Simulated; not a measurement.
Single-point calculation of BeCo (part 1 of 2)

The run: single-point calculation of BeCo (Pm-3m, 4 atoms in the cell). Method and program: DFT, PBE, PAW with the program's default frozen-core files, scalar-relativistic.

The structure derives from an entry of the Crystallography Open Database. It belongs to a series of runs on one base structure; here: moments marked - in +- held at 130 degrees to the others, PAW files. Figures and captions count atoms from 1; the log counts them from 0 in places.

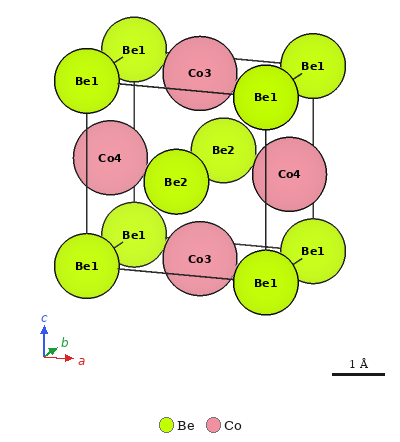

**Figure 1.** The structure (spheres-only view of the cell of the calculation, seen slightly off an axis; atoms are numbered from 1 in the order of the input).

### Input
```yaml
crystal:
  lattice:
    - [0.0, 2.606, 2.606]
    - [2.606, 0.0, 0.0]
    - [0.0, 2.606, -2.606]
  atoms:
    - { symbol: Be, position: [0.0, 0.0, 0.0] }
    - { symbol: Be, position: [0.5, 0.0, 0.5] }
    - { symbol: Co, position: [0.5, 0.5, 0.0], spin: 0.4, spin_axis: [0.0, 0.0, 1.0] }
    - { symbol: Co, position: [0.0, 0.5, 0.5], spin: 0.4, spin_axis: [0.76604444, 0.0, -0.64278761] }
magnetization:
  noncollinear: true
  spin_locking: { lock_directions: true }
kpoints:
  mp_grid: { grid: [8, 11, 8] }
scf:
  occupations: { method: fermi_dirac, width: 0.05 }
  max_iter: 150
  lower_state_search: "off"
hamiltonian:
  xc: pbe
  pseudopotentials: { kind: paw }
output:
  eigenvalues: false
  write_density: true
  write_potential: true
  elf: true
  volumetric_format: npy
```

Run on 2 threads of Intel Xeon (Sapphire Rapids), 64 GiB of memory available, shared host.

Command:
```bash
dft run input.yaml --threads 2 --pin off --max-ram 6144MiB --backend cpu --events-out ev --progress --plain --runs-dir out
```

### What the program printed
```
settings of this run that can trade accuracy for cost: output.eigenvalues: false. Do not mix this run's numbers with those of runs without the same settings; the input reference describes each key
Engine: dft, x86_64-unknown-linux-gnu
Pseudopotentials: kind: paw
Pseudopotential: Be, paw, valence charge 2, recommended cutoff 420 eV (normal), Be.paw
Pseudopotential: Co, paw, valence charge 17, recommended cutoff 420 eV (normal), Co.paw
Functional definition: PBE
  parameter kappa = 0.804
  parameter beta = 0.06672455060314922
  exchange = pbe_x(kappa = kappa, mu = beta*pi^2/3)
  correlation = pbe_c(beta = beta)
Crystal: 4 atoms, lattice volume = 35.396 Å³
Basis set: ecut = 420 eV, 697 PW (Γ)
Bands: 46, of which v1, the nominal top of the filled ones, is band 38 counted from 1 (37 counted from 0)
Symmetry: 32 space group operations + 32 with time reversal
Moments: of one size on atoms that these operations exchange, one fixing the others by the rotation that the starting moments gave each, and all in one plane where the starting moments lie in one or along one axis (crystal.symmetry.detect: false holds none)
k-points: 90 of 704
Non-local potential: Be, projectors of the file, l = 0: 2, l = 1: 2, l = 2: 1
Non-local potential: Co, projectors of the file, l = 0: 3, l = 1: 2, l = 2: 3, l = 3: 1
PAW form: soft (Blöchl's): semilocal exchange-correlation on the pseudo side does not see the compensation charge
PAW one-centre angular grid: Be, 110 points (default); XC on 64 Gauss nodes
PAW one-centre angular grid: Co, 590 points (default); XC on 64 Gauss nodes
Initial density: superposition of atomic densities (chi_scale 0.1, normalization cell)
Starting moments: Σ|m| = 0.8 μB on 2 of 4 sites
Initial wavefunctions: pseudopotential atomic-orbital guess
Functional: x = pbe(κ = 0.804, μ = 0.2195149727645171), c = pbe(β = 0.06672455060314922)
iter 1 solved again at ethr=1.72e-3 eV; its pass at ethr=3.10e-3 eV (dr2=6.53e-1 eV) is discarded
```

Cost: the run behind this (4 atoms in its input) took 34 s of wall time on 2 threads of Intel Xeon Platinum 8488C (Sapphire Rapids). The machine was shared with other jobs. The program was a development build.
